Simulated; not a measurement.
The system is CrBr2, space group C2/m.

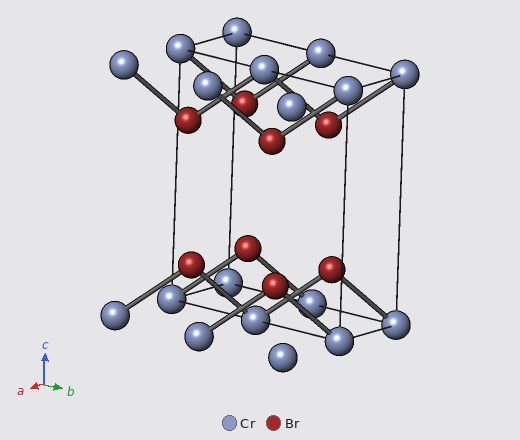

The structure (chromium light blue, bromine red). Bonds to atoms that aren't drawn are left out. 2×1×1 cells are drawn. Some periodic images of atoms are drawn too.

```cif
data_structure
_symmetry_space_group_name_H-M 'P 1'
_symmetry_Int_Tables_number 1
_cell_length_a 4.1684
_cell_length_b 8.3367
_cell_length_c 6.5067
_cell_angle_alpha 95.760
_cell_angle_beta 95.760
_cell_angle_gamma 52.115
_cell_volume 177.34
loop_
_atom_site_label
_atom_site_type_symbol
_atom_site_fract_x
_atom_site_fract_y
_atom_site_fract_z
_atom_site_occupancy
Cr1 Cr 0.00000 0.00000 0.00000 1
Cr2 Cr 0.00000 0.50000 0.00000 1
Br3 Br 0.64577 0.32289 0.23323 1
Br4 Br 0.64577 0.82289 0.23323 1
Br5 Br 0.35423 0.17711 0.76677 1
Br6 Br 0.35423 0.67711 0.76677 1
```

Method: PBEsol with U = 3.5 eV on Cr d; plane-wave spin-polarised DFT, collinear, PAW, self-consistent single point; PAW set soft_1. Settings: cutoff 420 eV, 8×4×4 k-mesh, Fermi-Dirac occupations, smearing width 0.05 eV, search for lower states off, initial order antiferro q=(0,1/2,0) +-, supercell matrix ([1, 0, 0], [0, 2, 0], [0, 0, 1]), start orbitals matrices of the lowest run, PAW set soft 1, starting moments 3 -3 0 0 0 0 μB. Functional: PBEsol with U = 3.5 eV on Cr d. The cell is a computed entry of a database, at its computed volume; whether it is the phase that this substance takes at low temperature was not checked, so the results belong to this structure alone. The program's own search for lower states was off in the run that this rests on.

Question: Give the site moment at this level of theory.

Opposed moments of equal size cancel, so the cell has no net moment. Symmetry leaves 2 kinds of site among the 6 atoms, and equivalent atoms carry values of equal size. Of the site moment by atom, the largest in size is 3.58 μB, on Cr1.

Site moment by atom:

```
atom  site moment (μB)
 Cr1              3.58
 Cr2             -3.58
 Br3             -0.01
 Br4              0.01
 Br5              0.01
 Br6             -0.01
```

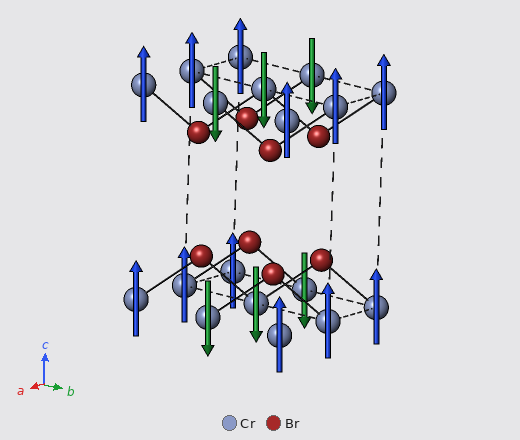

Site moment as arrows, the longest 3.58 μB. Up and down stand for the sign. Arrows give size and sign along the axis of quantisation, drawn up and down the page. The two directions have two colours.

Cost of the run (SCF, PBEsol+U, spin-polarised, CrBr2, 6 atoms, k-mesh 8×4×4, cutoff 420 eV): 6 s of wall time on 4 threads of Arm Neoverse V2, shared host.

[Logs and program files are shortened in this print: banners, set-up blocks, solver, clock and traceback lines can be left out without a mark of their own.]

[Logs are printed without paths, hosts, clocks, repeated set-up lines and the standing remarks that a program may print on its own settings, such as how far it seeks lower states.]

[Hosts, paths, dates, database ids (printed as entryN), source tags and the programs' standing remarks are cut or masked in the printed files.]

[Where a cell is said to come from a database of computed structures, the database is the Materials Project.]
